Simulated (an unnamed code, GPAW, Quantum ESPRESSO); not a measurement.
# The valence band of ZrO2 as photoemission sees it, part 2 of 9

Wanted: projected DOS of ZrO2, weighted into photoemission and X-ray emission spectra, at several levels of theory.

What experiments report for this system:
- Band energy, valence band maximum below the Fermi level, linear extrapolation of XPS valence band edge: 1.53 eV (XPS valence band; pure t-ZrO2 powder with surface defects; linear extrapolation of XPS edge; defective, non-stoichiometric surface; Fermi level position depends on defects and charge compensation). “Insights Into the Sunlight-Driven Water Oxidation by Ce and Er-Doped ZrO2”, 2018, pmc:6113700.

unnamed code, Quantum ESPRESSO 7.5 and GPAW 26.7.0; DFT, PBE, plane-wave PAW, default files, scalar-relativistic (the session's first sound run).

So far, gap on the path (eV): step 2 (self-consistent run, DOS and bands) 4.01.

## 3. With spin–orbit coupling

This step: DFT, PBE, plane-wave PAW, default files, with spin-orbit coupling (unnamed code).

Spin–orbit coupling splits and shifts levels of heavy atoms, so the bands are solved again with spinors.

File input.yaml:

```yaml
crystal:
  lattice:
    - [3.5961, 0.0, 0.0]
    - [0.0, 3.5961, 0.0]
    - [0.0, 0.0, 5.177]
  atoms:
    - { symbol: Zr, position: [0.5, 0.5, 0.5] }
    - { symbol: Zr, position: [0.0, 0.0, 0.0] }
    - { symbol: O, position: [0.5, 0.0, 0.797] }
    - { symbol: O, position: [0.5, 0.0, 0.297] }
    - { symbol: O, position: [0.0, 0.5, 0.703] }
    - { symbol: O, position: [0.0, 0.5, 0.203] }
kpoints:
  mp_grid: { grid: [8, 8, 6] }
  band_path:
    path:
      - [[0.0, 0.0, 0.0], [0.0, 0.5, 0.0], [0.5, 0.5, 0.0], [0.0, 0.0, 0.0], [0.0, 0.0, 0.5], [0.0, 0.5, 0.5], [0.5, 0.5, 0.5], [0.0, 0.0, 0.5]]
      - [[0.0, 0.5, 0.0], [0.0, 0.5, 0.5]]
      - [[0.5, 0.5, 0.0], [0.5, 0.5, 0.5]]
    npoints: 10
scf:
  occupations: { method: fermi_dirac, width: 0.02 }
  n_extra_bands: 32
hamiltonian:
  xc: pbe
  pseudopotentials: { kind: paw_fr }
output:
  forces: true
  stress: true
  dos:
    projected: true
    de: 0.05
    e_range: [-36, 12]
    nscf_kmesh: { grid: [12, 12, 8] }
    method: { smearing: { sigma: 0.08, scheme: gaussian } }
  fatbands: true
magnetization:
  noncollinear: true
  spin_orbit: true
```

Run with:

```sh
dft run input.yaml --threads 4 --pin off --max-ram 12288MiB --backend cpu --events-out ev --progress --plain --runs-dir out
```

Numbers of over 12 decimals in the logs are rounded to 6 here.

Output:

```text
[...]
non-collinear run that drives no moment, with spin-orbit: no starting moment large enough to seed its density (crystal.atoms[].spin), no starting occupations that ask for one, no magnetisation constraint and no magnetic field, so the semilocal B_xc is pinned to zero
Crystal: 6 atoms, lattice volume = 66.949 Å³
Basis set: ecut = 420 eV, 1297 PW (Γ), exchange–correlation on 50×50×72 points (8 copies of the dense FFT grid, shifted against one another)
Bands: 80, of which v1, the nominal top of the filled ones, is band 48 counted from 1 (47 counted from 0)
Symmetry: 16 space group operations + 16 with time reversal
[...]
k-points: 60 of 384
Projection manifold: j_resolved (fully-relativistic pseudo-atomic orbitals)
[...]
SCF iter   1: F=—  HF=-10649.774534 eV  |F-HF|=—  |Δ(HF+E_count)|=         —  Δρ=5.92e-2  dr2=2.20e0  dr2_m=0.00e0 (ungated)  ethr=3.10e-3  |M|=0.00e0 ∫|m|=0.00e0 μB  |m|>n=0.0e0 m-floor=0.0e0 τ_xc=0.0e0  β_m=0.30  ⟨swp⟩=5.4  Hψ=10809  notcnv=0  defer=562
[...]
spin=Noncollinear: Resta preconditioning applied to the charge; magnetization (m_x, m_y, m_z) channels mix plain (no charge-response kernel on spin).
SCF iter   2: F=—  HF=-10649.537158 eV  |F-HF|=—  |Δ(HF+E_count)|=   2.37e-1  Δρ=4.00e-2  dr2=8.64e-1  dr2_m=0.00e0 (ungated)  ethr=3.10e-3  |M|=0.00e0 ∫|m|=0.00e0 μB  |m|>n=0.0e0 m-floor=0.0e0 τ_xc=0.0e0  β_m=0.50  ⟨swp⟩=1.9  Hψ=2917  notcnv=0  defer=1286
[...]
SCF iter   8: F=-10649.518801 eV  HF=-10649.518801 eV  |F-HF|=7.29e-9  |Δ(HF+E_count)|=   2.62e-7  Δρ=2.15e-6  dr2=1.37e-9  dr2_m=0.00e0 (ungated)  ethr=1.65e-10  |M|=0.00e0 ∫|m|=0.00e0 μB  |m|>n=0.0e0 m-floor=0.0e0 τ_xc=0.0e0  ⟨swp⟩=3.0  Hψ=7755  notcnv=0
SCF 1 converged in 8 iterations: F = -10649.518801 eV  dr2 = 1.37e-9
[...]
NSCF: frozen V_eff on 93 k-points
[...]
SCF converged after 8 iterations
Magnetization: |M| = 0.0000 μB,  M = (+0.0000, +0.0000, +0.0000) μB
Absolute magnetization: 0.0000 μB (∫|m|)
  site 0: m = (+0.0000, +0.0000, +0.0000) μB, |m| = 0.0000 μB  (R = 0.86 Å)
  site 1: m = (+0.0000, +0.0000, +0.0000) μB, |m| = 0.0000 μB  (R = 0.86 Å)
  site 2: m = (+0.0000, +0.0000, +0.0000) μB, |m| = 0.0000 μB  (R = 0.86 Å)
  site 3: m = (+0.0000, +0.0000, +0.0000) μB, |m| = 0.0000 μB  (R = 0.86 Å)
  site 4: m = (+0.0000, +0.0000, +0.0000) μB, |m| = 0.0000 μB  (R = 0.86 Å)
  site 5: m = (+0.0000, +0.0000, +0.0000) μB, |m| = 0.0000 μB  (R = 0.86 Å)
Free energy (F): -10649.518801 eV
[...]
Internal energy: -10649.518801 eV  (E = F + TS)
E sigma→0 (E₀):  -10649.518801 eV
Fermi energy:    13.353856 eV
[...]
--- Forces (eV/Å), atoms counted from 1 ---
  atom   1  Zr     0.00000000     0.00000000    -0.00000000
  atom   2  Zr     0.00000000     0.00000000     0.00000000
  atom   3  O      0.00000000     0.00000000     0.04109687
  atom   4  O      0.00000000     0.00000000     0.04109687
  atom   5  O      0.00000000     0.00000000    -0.04109687
  atom   6  O      0.00000000     0.00000000    -0.04109687
  max |Σ_I F_I| component: 2.78e-17 eV/Å
--- Stress (GPa, compression-positive) ---
        4.954477       0.000000       0.000000
        0.000000       4.954477       0.000000
        0.000000       0.000000       5.895677
  P = ⅓ Tr σ = 5.2682 GPa (52.682 kbar)
--- Band table (eV; the first three rows and the last of 60) ---
  k-point 0: bands = [... 44 lower, 11.2115, 11.2115, 11.2207, 11.2207, 15.3362, 15.3362, 15.8598, 15.8598, ... 28 higher]
  k-point 1: bands = [... 44 lower, 11.2177, 11.2177, 11.2328, 11.2328, 15.4072, 15.4072, 15.9676, 15.9676, ... 28 higher]
  k-point 2: bands = [... 44 lower, 11.2636, 11.2636, 11.2745, 11.2745, 15.6086, 15.6086, 16.2276, 16.2276, ... 28 higher]
  k-point 59: bands = [... 44 lower, 11.2841, 11.2841, 11.2841, 11.2841, 16.4887, 16.4887, 16.4887, 16.4887, ... 28 higher]
```

It took 64 s on 4 threads of Intel Xeon Platinum 8488C (Sapphire Rapids), shared host; peak memory 1.2 GiB; 4.2 min of CPU time.

This step gave:

```
free energy                  : -10649.5188 eV
pressure                     : 5.268 GPa
gap on the k-mesh            : 4.021 eV
least direct gap on the path : 4.115 eV
valence top on path          : 0.0085 eV
```

Electronic bands along the path, in eV, zero at the valence-band maximum; v1 is the highest filled band, c1 the lowest empty one:

| point | v4 | v3 | v2 | v1 | c1 | c2 | c3 | c4 |
| --- | --- | --- | --- | --- | --- | --- | --- | --- |
| Γ | -0.10 | -0.10 | -0.09 | -0.09 | 4.02 | 4.02 | 4.54 | 4.54 |
| X | -0.11 | -0.11 | -0.11 | -0.11 | 4.44 | 4.44 | 4.44 | 4.44 |
| M | -0.29 | -0.29 | -0.29 | -0.29 | 5.13 | 5.13 | 5.13 | 5.13 |
| Γ | -0.10 | -0.10 | -0.09 | -0.09 | 4.02 | 4.02 | 4.54 | 4.54 |
| Z | -0.02 | -0.02 | -0.02 | -0.02 | 4.59 | 4.59 | 4.59 | 4.59 |
| R | -0.90 | -0.90 | -0.90 | -0.90 | 4.56 | 4.56 | 4.56 | 4.56 |
| A | -0.03 | -0.03 | -0.03 | -0.03 | 5.17 | 5.17 | 5.17 | 5.17 |
| Z | -0.02 | -0.02 | -0.02 | -0.02 | 4.59 | 4.59 | 4.59 | 4.59 |
| jump to X | -0.11 | -0.11 | -0.11 | -0.11 | 4.44 | 4.44 | 4.44 | 4.44 |
| R | -0.90 | -0.90 | -0.90 | -0.90 | 4.56 | 4.56 | 4.56 | 4.56 |
| jump to M | -0.29 | -0.29 | -0.29 | -0.29 | 5.13 | 5.13 | 5.13 | 5.13 |
| A | -0.03 | -0.03 | -0.03 | -0.03 | 5.17 | 5.17 | 5.17 | 5.17 |

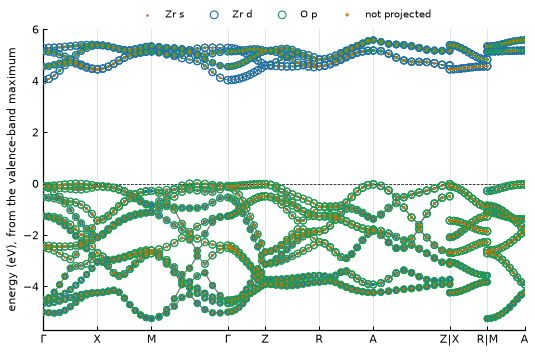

Electronic bands along the path; dots are coloured as in the legend, and their area grows with the weight.

The DOS has structure finer than the step of the table below, so its rows give means over 2.5 eV, whole bins alone (the curve runs from -28.5 to 14.0 eV). Peaks (eV: height): total -26.73: 15.4, -25.23: 16.1, -24.93: 16.3, -15.73: 12.3; O 2p -4.03: 5.62, -3.43: 4.73, -0.93: 6.59, -0.33: 6.32; Zr 4d -4.03: 2.29, 5.17: 9.49, 6.57: 4.42, 8.17: 3.91; Zr 5s -16.53: 0.457, 10.07: 0.598, 10.67: 0.508, 11.07: 0.514; Zr 5p -15.73: 0.730, -4.13: 0.111.

The DOS by E, zero at the valence-band maximum; means over each step; values in states/eV/cell:

| E (eV) | total | O 2p | Zr 4d | Zr 5s | Zr 5p | O 2s | Zr 4p |
| --- | --- | --- | --- | --- | --- | --- | --- |
| -25.0 | 3.20 | 0.0756 | 0.0153 | 0.0138 | 0 | 0.0802 | 3.01 |
| -22.5 | 0 | 0 | 0 | 0 | 0 | 0 | 0 |
| -20.0 | 0 | 0 | 0 | 0 | 0 | 0 | 0 |
| -17.5 | 0.894 | 0.00457 | 0.0766 | 0.130 | 0.0347 | 0.647 | 0 |
| -15.0 | 2.31 | 0.00573 | 0.234 | 0.0388 | 0.120 | 1.90 | 0 |
| -12.5 | 0 | 0 | 0 | 0 | 0 | 0 | 0 |
| -10.0 | 0 | 0 | 0 | 0 | 0 | 0 | 0 |
| -7.5 | 0 | 0 | 0 | 0 | 0 | 0 | 0 |
| -5.0 | 2.03 | 1.39 | 0.562 | 0.0438 | 0.0217 | 0.00654 | 0 |
| -2.5 | 4.49 | 3.63 | 0.632 | 0.0921 | 0.0512 | 0.0522 | 0 |
| 0.0 | 3.08 | 2.77 | 0.226 | 0.0167 | 0.0226 | 0.0193 | 0 |
| 2.5 | 0 | 0 | 0 | 0 | 0 | 0 | 0 |
| 5.0 | 3.20 | 0.377 | 2.74 | 0.0229 | 0.00162 | 0.0236 | 0 |
| 7.5 | 3.96 | 0.678 | 2.66 | 0.107 | 0.00819 | 0.300 | 0 |
| 10.0 | 1.76 | 0.380 | 0.688 | 0.300 | 0.00201 | 0.0452 | 0 |
| 12.5 | 0.767 | 0.0235 | 0.0205 | 0.132 | 4.5e-4 | 0.0101 | 0 |

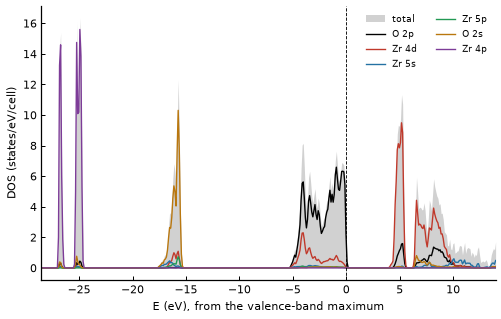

DOS against E.

Side by side:

| quantity | this run | base run | difference |
| --- | --- | --- | --- |
| gap on the path (eV) | 4.0126 | 4.0132 | -6.0e-4 |
| least direct gap on the path (eV) | 4.1155 | 4.1302 | -0.0147 |
| gap on the k-mesh (eV) | 4.0211 | 4.0203 | 7.2e-4 |

At this level the gap is 4.01 eV on the path.

## 4. With PBEsol

This step: DFT, PBEsol, plane-wave PAW, default files, scalar-relativistic (unnamed code).

The run is repeated with PBEsol on the same cell, to see how much the levels hang on the functional.

input.yaml: that of step 3 with these lines changed.

```diff
@@ -22,6 +22,6 @@
   occupations: { method: fermi_dirac, width: 0.02 }
-  n_extra_bands: 32
+  n_extra_bands: 16
 hamiltonian:
-  xc: pbe
-  pseudopotentials: { kind: paw_fr }
+  xc: pbesol
+  pseudopotentials: { kind: paw }
 output:
@@ -34,6 +34,2 @@
     nscf_kmesh: { grid: [12, 12, 8] }
-    method: { smearing: { sigma: 0.08, scheme: gaussian } }
   fatbands: true
-magnetization:
-  noncollinear: true
-  spin_orbit: true
```

Output:

```text
[...]
Crystal: 6 atoms, lattice volume = 66.949 Å³
Basis set: ecut = 420 eV, 1297 PW (Γ), exchange–correlation on 50×50×72 points (8 copies of the dense FFT grid, shifted against one another)
Bands: 40, of which v1, the nominal top of the filled ones, is band 24 counted from 1 (23 counted from 0)
Symmetry: 16 space group operations
[...]
k-points: 60 of 384
[...]
SCF iter   1: F=—  HF=-10511.423368 eV  |F-HF|=—  |Δ(HF+E_count)|=         —  Δρ=1.79e-2  dr2=1.73e-1  ethr=1.77e-3  ⟨swp⟩=6.0  Hψ=10151  notcnv=0  defer=76
[...]
SCF iter   6: F=-10511.380660 eV  HF=-10511.380660 eV  |F-HF|=5.99e-8  |Δ(HF+E_count)|=   5.20e-7  Δρ=8.47e-6  dr2=5.15e-8  ethr=2.08e-10  ⟨swp⟩=8.1  Hψ=12400  notcnv=0
SCF 1 converged in 6 iterations: F = -10511.380660 eV  dr2 = 5.15e-8
[...]
SCF converged after 6 iterations
Free energy (F): -10511.380660 eV
[...]
Internal energy: -10511.380660 eV  (E = F + TS)
E sigma→0 (E₀):  -10511.380660 eV
Fermi energy:    13.178332 eV
[...]
--- Forces (eV/Å), atoms counted from 1 ---
  atom   1  Zr     0.00000000     0.00000000    -0.00000000
  atom   2  Zr     0.00000000     0.00000000     0.00000000
  atom   3  O      0.00000000     0.00000000     0.05613489
  atom   4  O      0.00000000     0.00000000     0.05613489
  atom   5  O      0.00000000     0.00000000    -0.05613489
  atom   6  O      0.00000000     0.00000000    -0.05613489
  max |Σ_I F_I| component: 9.71e-17 eV/Å
--- Stress (GPa, compression-positive) ---
       -2.308731       0.000000       0.000000
        0.000000      -2.308731       0.000000
        0.000000       0.000000      -1.357065
  P = ⅓ Tr σ = -1.9915 GPa (-19.915 kbar)
--- Band table (eV; the first three rows and the last of 60) ---
  k-point 0: bands = [... 20 lower, 10.6213, 11.0562, 11.0562, 11.0627, 15.1270, 15.6308, 16.2582, 16.4095, ... 12 higher]
  k-point 1: bands = [... 20 lower, 10.1669, 10.6470, 11.0788, 11.0788, 15.1994, 15.7438, 16.2920, 16.3058, ... 12 higher]
  k-point 2: bands = [... 20 lower, 10.5312, 10.5312, 11.1240, 11.1240, 15.4050, 16.0201, 16.0390, 16.3564, ... 12 higher]
  k-point 59: bands = [... 20 lower, 9.7842, 9.7842, 11.1420, 11.1420, 16.3105, 16.3105, 16.7069, 16.7069, ... 12 higher]
```

Wall time 5.4 s (4 threads); peak memory 0.57 GiB.

This step gave:

| Property | Result |
| --- | --- |
| free energy | -10511.3807 eV |
| Fermi energy | 13.18 eV |
| pressure | -1.992 GPa |
| gap on the k-mesh | 3.953 eV |
| share of occupied states in no projected shell | 0.0043 of the occupied states in the window |
| gap on the path | 3.946 eV |
| least direct gap on the path | 4.064 eV |
| valence top on path | 0.0074 eV |

Electronic bands along the path, in eV, zero at the valence-band maximum; v1 is the highest filled band, c1 the lowest empty one:

| point | v4 | v3 | v2 | v1 | c1 | c2 | c3 | c4 |
| --- | --- | --- | --- | --- | --- | --- | --- | --- |
| Γ | -0.55 | -0.12 | -0.12 | -0.11 | 3.95 | 4.46 | 5.08 | 5.24 |
| X | -1.46 | -1.46 | -0.11 | -0.11 | 4.38 | 4.38 | 5.35 | 5.35 |
| M | -0.86 | -0.86 | -0.30 | -0.30 | 5.08 | 5.08 | 5.29 | 5.29 |
| Γ | -0.55 | -0.12 | -0.12 | -0.11 | 3.95 | 4.46 | 5.08 | 5.24 |
| Z | -0.49 | -0.49 | -0.03 | -0.03 | 4.53 | 4.53 | 5.11 | 5.11 |
| R | -1.29 | -1.29 | -0.92 | -0.92 | 4.50 | 4.50 | 4.77 | 4.77 |
| A | -1.39 | -1.39 | -0.03 | -0.03 | 5.14 | 5.14 | 5.53 | 5.53 |
| Z | -0.49 | -0.49 | -0.03 | -0.03 | 4.53 | 4.53 | 5.11 | 5.11 |
| jump to X | -1.46 | -1.46 | -0.11 | -0.11 | 4.38 | 4.38 | 5.35 | 5.35 |
| R | -1.29 | -1.29 | -0.92 | -0.92 | 4.50 | 4.50 | 4.77 | 4.77 |
| jump to M | -0.86 | -0.86 | -0.30 | -0.30 | 5.08 | 5.08 | 5.29 | 5.29 |
| A | -1.39 | -1.39 | -0.03 | -0.03 | 5.14 | 5.14 | 5.53 | 5.53 |

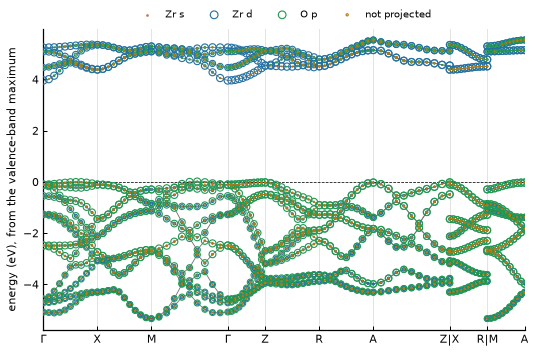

Electronic bands along the path; dots are coloured as in the legend, and their area grows with the weight.

The DOS has structure finer than the step of the table below, so its rows give means over 2.5 eV, whole bins alone (the curve runs from -27.4 to 14.0 eV). Peaks (eV: height): total -25.82: 17.6, -25.32: 36.9, -15.62: 13.9, 5.18: 15.0; O 2p -4.12: 6.06, -3.52: 5.24, -0.92: 6.75, -0.32: 6.83; Zr 4d 4.78: 9.05, 5.18: 12.4, 6.58: 5.20, 8.18: 3.90; Zr 5s -16.52: 0.451, -3.42: 0.189, 7.68: 0.361, 9.78: 0.450; Zr 5p -15.62: 0.817, -4.12: 0.114.

Table of DOS by E, zero at the valence-band maximum; means over each step; values in states/eV/cell:

| E (eV) | total | O 2p | Zr 4d | Zr 5s | Zr 5p | O 2s | Zr 4p |
| --- | --- | --- | --- | --- | --- | --- | --- |
| -25.0 | 4.80 | 0.109 | 0.0224 | 0.0219 | 0 | 0.116 | 4.53 |
| -22.5 | 0 | 0 | 0 | 0 | 0 | 0 | 0 |
| -20.0 | 0 | 0 | 0 | 0 | 0 | 0 | 0 |
| -17.5 | 0.714 | 0.00392 | 0.0542 | 0.121 | 0.0280 | 0.506 | 0 |
| -15.0 | 2.49 | 0.00666 | 0.260 | 0.0516 | 0.127 | 2.04 | 0 |
| -12.5 | 0 | 0 | 0 | 0 | 0 | 0 | 0 |
| -10.0 | 0 | 0 | 0 | 0 | 0 | 0 | 0 |
| -7.5 | 0 | 0 | 0 | 0 | 0 | 0 | 0 |
| -5.0 | 2.07 | 1.41 | 0.579 | 0.0454 | 0.0227 | 0.00705 | 0 |
| -2.5 | 4.49 | 3.62 | 0.631 | 0.0939 | 0.0523 | 0.0542 | 0 |
| 0.0 | 3.04 | 2.72 | 0.225 | 0.0168 | 0.0226 | 0.0195 | 0 |
| 2.5 | 0 | 0 | 0 | 0 | 0 | 0 | 0 |
| 5.0 | 3.20 | 0.384 | 2.73 | 0.0231 | 0.00171 | 0.0234 | 0 |
| 7.5 | 3.99 | 0.683 | 2.65 | 0.117 | 0.00835 | 0.308 | 0 |
| 10.0 | 1.82 | 0.384 | 0.692 | 0.303 | 0.00197 | 0.0423 | 0 |
| 12.5 | 0.765 | 0.0243 | 0.0204 | 0.134 | 5.4e-4 | 0.0134 | 0 |

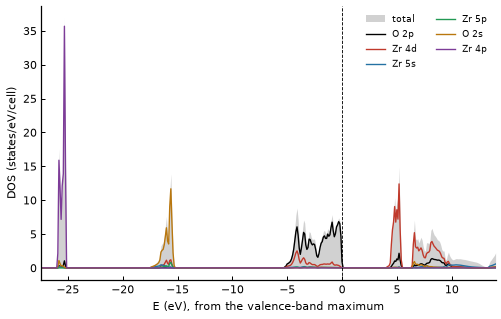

DOS against E.

Maxima picked by a test of local sharpness, so broad peaks and shoulders can be missing; peaks within 0.45 eV of a curve's cut are left out. Valence peaks, by row:

| photon energy (eV) | binding energy (eV) | height (% of the maximum within 13 eV) | main shell | its share (%) |
| --- | --- | --- | --- | --- |
| 21.2 | 4.041 | 88.08 | O 2p | 60.58 |
| 21.2 | 0.891 | 100 | O 2p | 84.06 |
| 21.2 | 0.491 | 99.62 | O 2p | 88.84 |
| 100 | 25.49 | 7.825 | Zr 4p | 58.35 |
| 100 | 15.84 | 47.16 | O 2s | 98.82 |
| 100 | 3.441 | 63.57 | O 2p | 97.87 |
| 100 | 0.441 | 100 | O 2p | 99 |
| 900 | 25.49 | 566.8 | Zr 4p | 97.91 |
| 900 | 15.84 | 281 | O 2s | 90.4 |
| 900 | 4.091 | 100 | Zr 4d | 71.89 |
| 900 | 0.991 | 75.75 | O 2p | 45.19 |
| 1487 | 25.49 | 968.5 | Zr 4p | 98.5 |
| 1487 | 15.84 | 353 | O 2s | 90.05 |
| 1487 | 4.091 | 100 | Zr 4d | 75.55 |
| 1487 | 0.991 | 69.74 | Zr 4d | 50.81 |
| 5415 | 25.49 | 3032 | Zr 4p | 98.99 |
| 5415 | 15.84 | 739.6 | O 2s | 89.23 |
| 5415 | 4.041 | 100 | Zr 4d | 58.49 |
| 5415 | 1.641 | 69.77 | Zr 4d | 34.31 |
| 5415 | 1.091 | 69.81 | Zr 4d | 39.25 |

Spectra as before, but with a recipe of its own (widths, and in some runs the light), which changes peak heights and what is resolved: Gaussian 0.45 eV, Lorentzian 0.05 eV plus 0.08 times the binding energy, linear light, analyser at 0°, Fermi edge at 20 K; some photon energies differ too.

The two runs compared:

| quantity | this run | base run | difference |
| --- | --- | --- | --- |
| gap on the path (eV) | 3.9459 | 4.0132 | -0.0673 |
| least direct gap on the path (eV) | 4.0643 | 4.1302 | -0.0659 |
| gap on the k-mesh (eV) | 3.9533 | 4.0203 | -0.0670 |

One result that differs is the gap on the path, 3.95 eV against 4.01 eV.

At this level the gap is 3.95 eV on the path.

[end of part 2 of 9]

[Logs are printed without paths, hosts, clocks, repeated set-up lines and the standing remarks that a program may print on its own settings, such as how far it seeks lower states.]

[Hosts, paths, dates, database ids (printed as entryN), source tags and the programs' standing remarks are cut or masked in the printed files.]

[Maps of the electrostatic potential energy from the unnamed code leave out the sawtooth potential of an applied field or a dipole correction, so their vacuum need not be flat; work functions include it.]

[Peak lists hold at most the 14 tallest peaks of each spectrum; further lines can be left out.]
